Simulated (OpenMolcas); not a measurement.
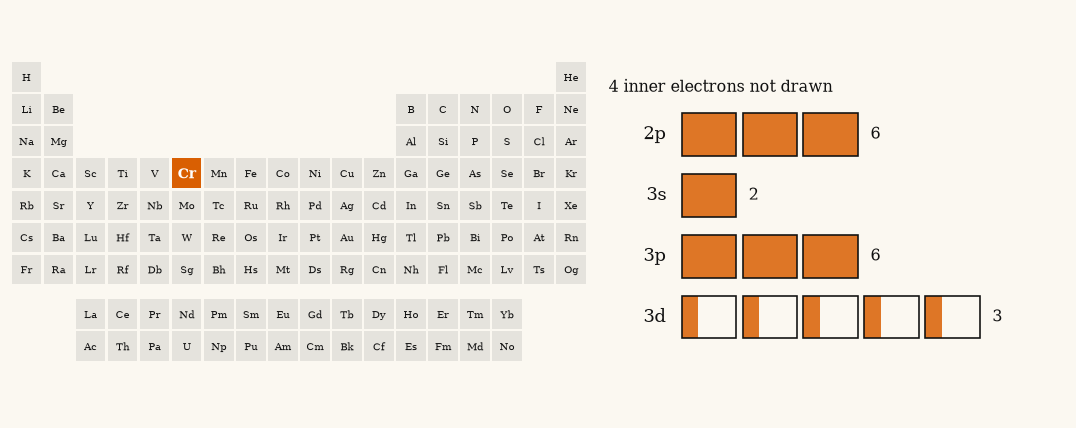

Figure 1. Left, the place of chromium in the periodic table; right, the outer shells of the leading configuration of the lowest level: a box for each of the 2l + 1 orbitals, shaded by the share of the shell that is filled, with the electron count at the right.

Cr³⁺: multiconfigurational calculation (part 1 of 2)

System: Cr³⁺, among 6 point charges of −2 e at 1.82 Å, tetragonal octahedron (D4h), axial distortion 1.08, whose field is part of the energies.
Method: state-averaged CASSCF, active space 3 electrons in the shell 3d, basis ANO-RCC-VDZP, DKH2 scalar Hamiltonian, spin-orbit coupling by RASSI with atomic mean-field integrals (OpenMolcas).

## Input
```
&GATEWAY
Coord
1

Cr 0.0 0.0 0.0
Basis=ANO-RCC-VDZP
Group=XYZ
NoMove
AngMom=0.0 0.0 0.0
AMFI
XField
3 Angstrom 0
1.820000 0.000000 0.000000 -2.000000
0.000000 1.820000 0.000000 -2.000000
0.000000 0.000000 1.965600 -2.000000
&SEWARD
&RASSCF
FileOrb=start.orb
Symmetry=1
Spin=4
nActEl=3 0 0
Inactive=3 6
Ras2=5 0
CIRoot=10 10 1
SDav=10
CIMx=300
Iter=120 100
PrWF=0.3
OrbListing=Nothing
MaxOrb=0
>>> COPY $Project.JobIph JOB001
&RASSCF
FileOrb=start.orb
Symmetry=1
Spin=2
nActEl=3 0 0
Inactive=3 6
Ras2=5 0
CIRoot=40 40 1
SDav=40
CIMx=300
Iter=120 100
PrWF=0.3
OrbListing=Nothing
MaxOrb=0
>>> COPY $Project.JobIph JOB002
&RASSI
NrOfJobIphs=2 10 40
1 2 3 4 5 6 7 8 9 10
1 2 3 4 5 6 7 8 9 10 11 12 13 14 15 16 17 18 19 20 21 22 23 24 25 26 27
28 29 30 31 32 33 34 35 36 37 38 39 40
IphNames
JOB001
JOB002
EJob
SpinOrbit
DIPRint=1.0
SOCoupling=1000.0
Subsets=2
Property=9
'ANGMOM' 1 'ANGMOM' 2 'ANGMOM' 3 'MLTPL  1' 1 'MLTPL  1' 2 'MLTPL  1' 3
'AMFI' 1 'AMFI' 2 'AMFI' 3
SOProperty=3
'ANGMOM' 1 'ANGMOM' 2 'ANGMOM' 3
```

The file start.orb holds starting orbitals from an earlier step. A driver script formed the levels outside the program, from RASSI's spin-orbit matrix and the active-space energies, averaged over the components of each term or state.

Hardware: 1 thread of Arm Neoverse V2, 24 GiB of memory available, shared host.

Run as:
```bash
OMP_NUM_THREADS=1 MOLCAS_MEM=1689 MOLCAS_PROJECT=a pymolcas a.inp > a.log  # once for each step of the input, in one work folder
```

## Output (extracts)
```
--- SEWARD ---
Basis set label: CR.ANO-RCC...5S4P2D1F.

      Electronic valence basis set:
      ------------------
      Associated Effective Charge  24.000000 au
      Associated Actual Charge     24.000000 au
      Nuclear Model: Point charge

      Shell  nPrim  nBasis  Cartesian Spherical Contaminant
         s      21       5        X
         p      15       4        X
         d      10       2                 X
         f       6       1                 X
                  Relativistic Douglas-Kroll-Hess integrals:
                    - DKH order of Hamiltonian: 2
                    - DKH order of Properties : 0
                  Atomic mean-field integrals
--- RASSCF ---
Wave function specifications:
      -----------------------------

      Number of closed shell electrons          18
      Number of electrons in active shells       3
      Max number of holes in RAS1 space          0
      Max nr of electrons in RAS3 space          0
      Number of inactive orbitals                9
      Number of active orbitals                  5
      Number of secondary orbitals              20
      Spin quantum number                      1.5
      State symmetry                             1
Orbital specifications:
      -----------------------

      Symmetry species                           1   2
                                                ag  au
      Frozen orbitals                            0   0
      Inactive orbitals                          3   6
      Active orbitals                            5   0
      RAS1 orbitals                              0   0
      RAS2 orbitals                              5   0
      RAS3 orbitals                              0   0
      Secondary orbitals                         7  13
      Deleted orbitals                           0   0
      Number of basis functions                 15  19
      Number of CSFs                            10
      Number of root(s) required                10
      Iter CI   SX   CI       RASSCF       Energy    max ROT     max BLB   max BLB  Level Ln srch  Step   QN
          iter iter root      energy       change     param      element    value   shift minimum  type update
 Nr of preliminary CI iterations:   1
      Total energies have been shifted. Add                -1000.00 au
        1   1    7    0   -57.72024796    0.00E+00  -2.20E-01*   4  10 2 -3.88E-01*  0.24   0.00    SX    NO
        2   1    8    0   -57.93864756   -2.18E-01* -3.31E-02    6  12 2  1.86E-01*  0.50   0.00    SX    NO
        3   1    7    0   -57.95264732   -1.40E-02* -1.58E-02    4  10 2 -2.00E-02*  0.43   0.00    SX    NO
        4   1    7    0   -57.95355158   -9.04E-04*  2.36E-03    6  12 2  1.32E-02*  0.45   0.00    SX    NO
        5   1    6    0   -57.95362366   -7.21E-05* -9.09E-04    4  10 2 -1.81E-03*  0.45   0.83    QN   YES
        6   1    5    0   -57.95362954   -5.88E-06* -2.07E-04    6  12 2  2.03E-04*  0.45   1.11    QN   YES
        7   1    4    0   -57.95362971   -1.71E-07* -6.41E-05    6  12 2  6.48E-05   0.45   1.14    QN   YES
        8   1    4    0   -57.95362972   -5.48E-09  -1.47E-05    6   9 2 -7.08E-06   0.45   1.11    QN   YES
      Convergence after  8 iterations
        9   1    4    0   -57.95362972   -2.00E-10  -1.47E-05    4  10 2 -2.51E-06   0.45   1.11    QN   YES
      Natural orbitals and occupation numbers for root  1
      sym 1:  -0.000000   1.000000  -0.000000   1.000000   1.000000
      Natural orbitals and occupation numbers for root  2
      sym 1:   0.956384   1.000000   0.043616   0.043616   0.956384
      Natural orbitals and occupation numbers for root  3
      sym 1:   1.000000   0.043616   0.956384   0.956384   0.043616
::    RASSCF root number  1 Total energy:  -1058.01427714
::    RASSCF root number  2 Total energy:  -1057.98611756
::    RASSCF root number  3 Total energy:  -1057.98611756
::    RASSCF root number  4 Total energy:  -1057.98103924
::    RASSCF root number  5 Total energy:  -1057.96404313
::    RASSCF root number  6 Total energy:  -1057.95949818
::    RASSCF root number  7 Total energy:  -1057.95949818
::    RASSCF root number  8 Total energy:  -1057.90156470
::    RASSCF root number  9 Total energy:  -1057.89207075
::    RASSCF root number 10 Total energy:  -1057.89207075
--- RASSCF ---
Wave function specifications:
      -----------------------------

      Number of closed shell electrons          18
      Number of electrons in active shells       3
      Max number of holes in RAS1 space          0
      Max nr of electrons in RAS3 space          0
      Number of inactive orbitals                9
      Number of active orbitals                  5
      Number of secondary orbitals              20
      Spin quantum number                      0.5
      State symmetry                             1
Orbital specifications:
      -----------------------

      Symmetry species                           1   2
                                                ag  au
      Frozen orbitals                            0   0
      Inactive orbitals                          3   6
      Active orbitals                            5   0
      RAS1 orbitals                              0   0
      RAS2 orbitals                              5   0
      RAS3 orbitals                              0   0
      Secondary orbitals                         7  13
      Deleted orbitals                           0   0
      Number of basis functions                 15  19
      Number of CSFs                            40
      Number of root(s) required                40
      Iter CI   SX   CI       RASSCF       Energy    max ROT     max BLB   max BLB  Level Ln srch  Step   QN
          iter iter root      energy       change     param      element    value   shift minimum  type update
 Nr of preliminary CI iterations:   1
      Total energies have been shifted. Add                -1000.00 au
        1   1    5    0   -57.83921446    0.00E+00  -1.25E-02    6  15 1 -1.07E-02*  0.43   0.00    SX    NO
        2   1    7    0   -57.84027856   -1.06E-03* -1.36E-03    4  12 2 -1.34E-02*  0.42   0.00    SX    NO
        3   1    6    0   -57.84036392   -8.54E-05* -1.07E-03    1  12 2 -1.25E-03*  0.42   0.00    SX    NO
        4   1    6    0   -57.84037120   -7.28E-06* -1.87E-04    5  11 2 -1.10E-03*  0.42   0.00    SX    NO
        5   1    5    0   -57.84037184   -6.43E-07* -1.14E-04    3  11 2 -1.12E-04*  0.42   0.97    QN   YES
        6   1    4    0   -57.84037191   -6.50E-08*  4.17E-05    4  12 2  1.24E-05   0.42   1.15    QN   YES
        7   1    4    0   -57.84037191   -1.78E-09  -1.29E-05    4  12 2  3.24E-06   0.42   1.13    QN   YES
      Convergence after  7 iterations
        8   1    4    0   -57.84037191   -1.16E-10  -1.29E-05    4   9 2 -1.20E-06   0.42   1.13    QN   YES
      Natural orbitals and occupation numbers for root  1
      sym 1:   0.107023   0.027122   0.891543   0.987156   0.987156
      Natural orbitals and occupation numbers for root  2
      sym 1:   0.045065   0.068771   0.991050   0.947557   0.947557
      Natural orbitals and occupation numbers for root  3
      sym 1:   0.111243   0.064001   1.259913   0.638854   0.925989
::    RASSCF root number  1 Total energy:  -1057.92638693
::    RASSCF root number  2 Total energy:  -1057.92447566
::    RASSCF root number  3 Total energy:  -1057.92256888
::    RASSCF root number  4 Total energy:  -1057.92256888
::    RASSCF root number  5 Total energy:  -1057.92085318
::    RASSCF root number  6 Total energy:  -1057.90623423
::    RASSCF root number  7 Total energy:  -1057.90167006
::    RASSCF root number  8 Total energy:  -1057.90031707
::    RASSCF root number  9 Total energy:  -1057.90031707
::    RASSCF root number 10 Total energy:  -1057.89329435
::    RASSCF root number 11 Total energy:  -1057.89329435
::    RASSCF root number 12 Total energy:  -1057.88976938
::    RASSCF root number 13 Total energy:  -1057.88759835
::    RASSCF root number 14 Total energy:  -1057.88160443
::    RASSCF root number 15 Total energy:  -1057.88067401
::    RASSCF root number 16 Total energy:  -1057.88067401
::    RASSCF root number 17 Total energy:  -1057.87289771
::    RASSCF root number 18 Total energy:  -1057.86841007
::    RASSCF root number 19 Total energy:  -1057.86057012
::    RASSCF root number 20 Total energy:  -1057.86057012
::    RASSCF root number 21 Total energy:  -1057.85812943
::    RASSCF root number 22 Total energy:  -1057.85812943
::    RASSCF root number 23 Total energy:  -1057.85595055
::    RASSCF root number 24 Total energy:  -1057.84660800
::    RASSCF root number 25 Total energy:  -1057.83884168
::    RASSCF root number 26 Total energy:  -1057.83884168
::    RASSCF root number 27 Total energy:  -1057.83166134
::    RASSCF root number 28 Total energy:  -1057.81887411
::    RASSCF root number 29 Total energy:  -1057.80373044
::    RASSCF root number 30 Total energy:  -1057.80128590
```

(Continued in part 2.) Outcome of the run: converged.

Timing: the OpenMolcas run behind this needed 8.7 s on one thread of Arm Neoverse V2. The machine was shared with other jobs.
